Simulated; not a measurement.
Single-point calculation, with input and output: Ni

System: Ni (Fm-3m, 1 atom in the cell).
Method: DFT, PBE, plane waves, PAW, spin-polarised.

The structure derives from a Materials Project entry. Figures and captions count atoms from 1; the log counts them from 0 in places.

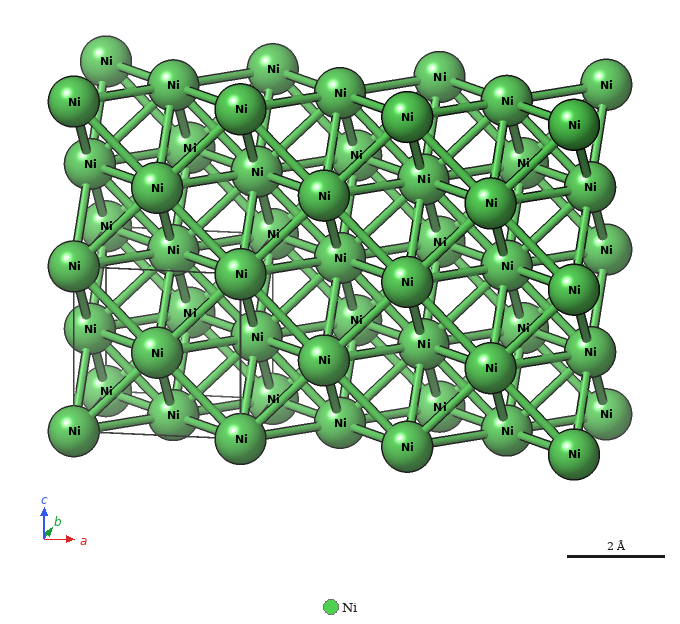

**Figure 1.** The structure as given in the input (ball-and-stick view of the cell 4 times as large as that of the calculation, set on its symmetry axes, repeated 3 × 1 × 2, seen slightly off an axis). Near neighbours in the crystal (not all of them lie inside the picture): Ni has 12 Ni at 2.49 Å.

The input
```yaml
crystal:
  lattice:
    - [0.0, 1.7592397969, 1.7592397969]
    - [1.7592397969, 0.0, 1.7592397969]
    - [1.7592397969, 1.7592397969, 0.0]
  atoms:
    - { symbol: Ni, position: [0.0, 0.0, 0.0], spin: 0.84 }
basis:
  ecutwfc: 420
kpoints:
  mp_grid: { grid: [20, 20, 20] }
hamiltonian:
  xc: pbe
scf:
  occupations: { method: gaussian, width: 0.1 }
  n_extra_bands: 16
output:
  forces: true
  eigenvalues: true
  stress: true
magnetization:
  spin_polarized: true
```

Hardware: 8 threads of Intel Xeon @ 2.70GHz, 189 GiB of memory available, shared host.

Run as:
```bash
dft run input.yaml --threads 8 --pin off --max-ram 20480MiB --backend cpu --events-out ev --progress --plain --runs-dir out
```

What the program printed
```
scf.n_extra_bands = 16 over 9 filled bands (N_el = 18.0): the run solves 25 bands
Engine: dft, x86_64-unknown-linux-gnu
Pseudopotentials: kind: paw
Pseudopotential: Ni, paw, valence charge 18, recommended cutoff 420 eV (normal), Ni.paw
Functional definition: PBE
  parameter kappa = 0.804
  parameter beta = 0.06672455060314922
  exchange = pbe_x(kappa = kappa, mu = beta*pi^2/3)
  correlation = pbe_c(beta = beta)
Crystal: 1 atoms, lattice volume = 10.889 Å³
Basis set: ecut = 420 eV, 181 PW (Γ), exchange–correlation on 36×36×36 points (8 copies of the dense FFT grid, shifted against one another)
Bands: 25, of which v1, the nominal top of the filled ones, is band 9 counted from 1 (8 counted from 0)
Symmetry: 48 space group operations
Space group: Fm-3m (ITA 225), of the structure as read, at distance tolerance 2.2e-5 Å
Magnetic group: BNS 225.116 (UNI 1618), of the structure as read, at distance tolerance 2.2e-5 Å
k-points: 256 of 8000
Non-local potential: Ni, projectors of the file, l = 0: 3, l = 1: 2, l = 2: 3, l = 3: 1
PAW form: soft (Blöchl's): semilocal exchange-correlation on the pseudo side does not see the compensation charge
PAW one-centre angular grid: Ni, 590 points (default); XC on 64 Gauss nodes
Initial density: superposition of atomic densities (chi_scale 0.1, normalization cell)
Starting moments: Σ|m| = 0.84 μB on 1 of 1 site
Initial wavefunctions: pseudopotential atomic-orbital guess
Functional: x = pbe(κ = 0.804, μ = 0.2195149727645171), c = pbe(β = 0.06672455060314922)
SCF iter   1: F=—  HF=-5839.027574 eV  |F-HF|=—  |Δ(HF+E_count)|=         —  Δρ=8.38e-2 (↑1.99e-2 ↓8.38e-2)  dr2=6.97e-1  dr2_m=1.06e-1  M=0.877 μB ∫|m|=0.943 μB  β_m=0.30  ethr=3.10e-3  ⟨swp⟩=5.2  Hψ=53068  notcnv=0  defer=2926
Mixer restart at iter 1: flushing history
preconditioner: auto → none  [metal: Δε(μ)=0.012 eV  Ē_g=38.482 eV  σ=0.100 eV  W_gap=0.07  n_scr=0 (ndim 8)  ℏωp=35.6 eV  f_vac=0.000  D(μ)=1.26/eV (n_scr^D=14)]
SCF iter   2: F=—  HF=-5838.913305 eV  |F-HF|=—  |Δ(HF+E_count)|=   1.14e-1  Δρ=4.81e-2 (↑4.76e-2 ↓4.81e-2)  dr2=4.66e-1  dr2_m=5.19e-3  M=0.728 μB ∫|m|=0.794 μB  β_m=0.24  ethr=3.10e-3  ⟨swp⟩=2.0  Hψ=19827  notcnv=0  defer=5092
SCF iter   3: F=—  HF=-5839.047975 eV  |F-HF|=—  |Δ(HF+E_count)|=   1.35e-1  Δρ=1.70e-2 (↑1.70e-2 ↓1.38e-2)  dr2=2.72e-2  dr2_m=4.96e-3  M=0.747 μB ∫|m|=0.818 μB  β_m=0.49  ethr=2.59e-3  ⟨swp⟩=2.0  Hψ=17092  notcnv=0  defer=4871
SCF iter   4: F=—  HF=-5839.541571 eV  |F-HF|=—  |Δ(HF+E_count)|=   4.94e-1  Δρ=2.47e-2 (↑1.06e-2 ↓2.47e-2)  dr2=7.03e-2  dr2_m=7.10e-3  M=0.677 μB ∫|m|=0.758 μB  β_m=0.38  ethr=1.51e-4  ⟨swp⟩=2.6  Hψ=19653  notcnv=0  defer=5095
SCF iter   5: F=—  HF=-5839.695186 eV  |F-HF|=—  |Δ(HF+E_count)|=   1.54e-1  Δρ=9.61e-3 (↑2.48e-3 ↓9.61e-3)  dr2=7.74e-3  dr2_m=1.91e-3  M=0.653 μB ∫|m|=0.741 μB  β_m=0.44  ethr=1.51e-4  ⟨swp⟩=2.6  Hψ=18686  notcnv=0  defer=4846
SCF iter   6: F=—  HF=-5839.724513 eV  |F-HF|=—  |Δ(HF+E_count)|=   2.93e-2  Δρ=2.14e-3 (↑5.50e-4 ↓2.14e-3)  dr2=3.84e-4  dr2_m=8.98e-5  M=0.641 μB ∫|m|=0.732 μB  β_m=0.65  ethr=4.30e-5  ⟨swp⟩=1.7  Hψ=15892  notcnv=0  defer=4925
SCF iter   7: F=—  HF=-5839.725448 eV  |F-HF|=—  |Δ(HF+E_count)|=   9.35e-4  Δρ=1.15e-3 (↑3.04e-4 ↓1.15e-3)  dr2=1.21e-4  dr2_m=2.38e-5  M=0.639 μB ∫|m|=0.731 μB  β_m=0.82  ethr=2.13e-6  ⟨swp⟩=1.0  Hψ=13108  notcnv=0  defer=4939
SCF iter   8: F=—  HF=-5839.725617 eV  |F-HF|=—  |Δ(HF+E_count)|=   1.69e-4  Δρ=2.23e-4 (↑4.23e-5 ↓2.23e-4)  dr2=3.74e-6  dr2_m=1.08e-6  M=0.638 μB ∫|m|=0.730 μB  β_m=0.91  ethr=6.73e-7  ⟨swp⟩=1.0  Hψ=12835  notcnv=0  defer=4967
SCF iter   9: F=—  HF=-5839.725617 eV  |F-HF|=—  |Δ(HF+E_count)|=   7.37e-7  Δρ=2.78e-5 (↑2.27e-5 ↓2.78e-5)  dr2=1.72e-7  dr2_m=1.04e-9  M=0.638 μB ∫|m|=0.730 μB  β_m=0.95  ethr=2.08e-8  ⟨swp⟩=1.3  Hψ=13641  notcnv=0  defer=4970
SCF iter  10: F=—  HF=-5839.725617 eV  |F-HF|=—  |Δ(HF+E_count)|=   1.27e-7  Δρ=2.90e-5 (↑1.20e-5 ↓2.90e-5)  dr2=1.05e-7  dr2_m=8.27e-9  M=0.638 μB ∫|m|=0.730 μB  β_m=0.98  ethr=9.58e-10  ⟨swp⟩=1.0  Hψ=12806  notcnv=0  defer=4970
SCF iter  11: F=—  HF=-5839.725617 eV  |F-HF|=—  |Δ(HF+E_count)|=   1.02e-8  Δρ=3.74e-6 (↑2.60e-6 ↓3.74e-6)  dr2=2.53e-9  dr2_m=4.23e-11  M=0.638 μB ∫|m|=0.730 μB  β_m=0.80  ethr=5.86e-10  ⟨swp⟩=1.0  Hψ=12800  notcnv=0  defer=4970
SCF iter  12: F=-5839.725617 eV  HF=-5839.725617 eV  |F-HF|=7.28e-12  |Δ(HF+E_count)|=  2.99e-10  Δρ=2.14e-7 (↑2.14e-7 ↓1.89e-7)  dr2=1.08e-11  dr2_m=1.69e-13  M=0.638 μB ∫|m|=0.730 μB  ethr=1.40e-11  ⟨swp⟩=5.9  Hψ=57777  notcnv=0
SCF 1 converged in 12 iterations: F = -5839.725617 eV  dr2 = 1.08e-11
  greatest PAW one-centre occupation: 1.001 electrons in one spin orbital (limit 2), on the Ni atom at site 0 (counted from 0), in its partial waves of l = 1
```

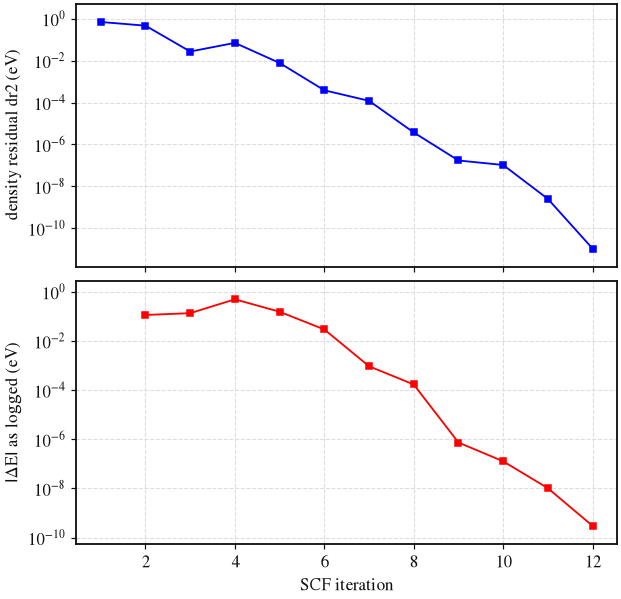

**Figure 2.** Convergence of the self-consistent field: density residual dr2 and size of the energy change against the SCF iteration. The residual comes down, with one marked jump up, by a factor of about 2.5, at step 4.

```
SCF converged after 12 iterations
Magnetization: 0.6382 μB (9.3191 up, 8.6809 down)
Absolute magnetization: 0.7311 μB (∫|ρ↑−ρ↓|, with the PAW one-centre terms)
Spin contamination: 0.0072 ħ² per cell (⟨S²⟩ above its minimum at these occupations)
Per-site moments (μB) at R_I (Å): [(0.6774871863263779, 1.0262755718500187)]
Free energy (F): -5839.725617 eV
Harris-Foulkes:  -5839.725617 eV  (|F-HF|=7.28e-12)
Internal energy: -5839.717091 eV  (E = F + TS)
E sigma→0 (E₀):  -5839.721354 eV
Entropy (-TS):   -0.008526 eV (-8.526 meV/atom)
Fermi energy:    18.170196 eV
--- Per-component energies (eV) ---
  E_band       = -284.669352
  E_kinetic    = 282.074007
  E_local      = -3438.360499  (includes V_loc(G=0)·N_el)
  E_nonlocal   = 635.505243
  E_hartree    = 1435.212297
  E_xc         = -84.796556
  E_vxc        = -109.344789  (∫ρ·V_xc dr)
  E_paw        = -1629.600865  (= ΣΔE_a)
  E_vpaw       = -524.968242  (= ΣTr[D̂ρ^β])
  E_aug_tail   = 0.000586  (compensation charges beyond the density's cutoff)
  E_ewald      = -3039.751302
  E_smearing   = -0.008526  (= −TS)
  E_closure    = 0.000000  (closes the sum)
  Σ components = -5839.725617   (vs F -5839.725617, Δ=0.00e0)
--- Forces (eV/Å), atoms counted from 1 ---
  atom   1  Ni     0.00000000     0.00000000     0.00000000
  max |Σ_I F_I| component: 3.70e-32 eV/Å
--- Stress (GPa, compression-positive) ---
        0.006101      -0.000000      -0.000000
        0.000000       0.006101      -0.000000
        0.000000       0.000000       0.006101
  P = ⅓ Tr σ = 0.0061 GPa (0.061 kbar)
--- Band table (eV; the first three rows and the last of 512) ---
  k-point 0 ↑: bands = ["-85.5166", "-45.7740", "-45.7740", "-45.7740", "9.0444", "15.6968", "15.6968", "15.6968", "16.8889", "16.8889", "41.6468", "45.6105", "45.6105", "45.6105", "48.1038", "48.1038", "48.1038", "51.4420", "58.0071", "58.0071", "58.0071", "59.5707", "59.5707", "77.7807", "92.3095"]
  k-point 1 ↑: bands = ["-85.5158", "-45.7794", "-45.7747", "-45.7747", "9.1424", "15.6711", "15.7191", "15.7191", "16.8793", "16.8793", "41.3504", "44.2033", "45.3295", "45.3295", "48.4929", "48.4929", "49.0825", "52.1929", "56.6639", "56.6639", "58.1134", "61.0573", "61.0573", "78.0737", "91.3756"]
  k-point 2 ↑: bands = ["-85.5134", "-45.7949", "-45.7770", "-45.7770", "9.4330", "15.6001", "15.7794", "15.7794", "16.8567", "16.8567", "39.9185", "42.9621", "44.7796", "44.7796", "49.3191", "49.3191", "49.5084", "54.5701", "54.9966", "54.9966", "58.5413", "63.2305", "63.2305", "78.9123", "89.1394"]
  k-point 255 ↓: bands = ["-84.6185", "-45.0891", "-45.0891", "-45.0261", "14.7433", "15.6695", "15.6695", "17.3953", "18.5690", "26.0026", "26.0026", "28.2274", "29.2799", "48.2671", "48.2671", "50.6637", "55.5049", "67.2286", "67.2286", "68.2705", "72.3252", "74.0243", "75.1164", "75.1164", "78.3535"]
```

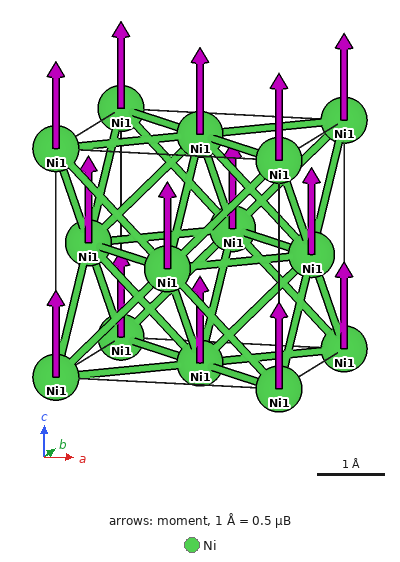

**Figure 3.** Magnetic moments of the sites as pink arrows (ball-and-stick view of the cell 4 times as large as that of the calculation, set on its symmetry axes, seen slightly off an axis; atoms are numbered from 1 in the order of the input); small moments hardly show. The run is collinear, so the axis drawn is arbitrary. Site moments: Ni1 (0.68 μB). They are counted near the atoms and needn't add up to the moment of the cell.

Summary

| quantity | value |
| --- | --- |
| outcome | converged |
| space group (tolerance 0.01 Å) | Fm-3m (225) |
| electrons treated | 18 |
| free energy | −5839.7256 eV |
| Fermi energy | 18.170 eV |
| gap on the k-point mesh | none (metallic) |
| net moment of the cell | 0.64 μB |
| integrated absolute moment | 0.73 μB |
| pressure | 0.01 GPa |
| largest force (length of the vector) | under 0.001 eV/Å |
| wall time | 3.1 s (CPU time 15 s) |
| peak memory | 0.43 GiB |

Settings chosen away from the usual ones: scf.n_extra_bands set to 16.
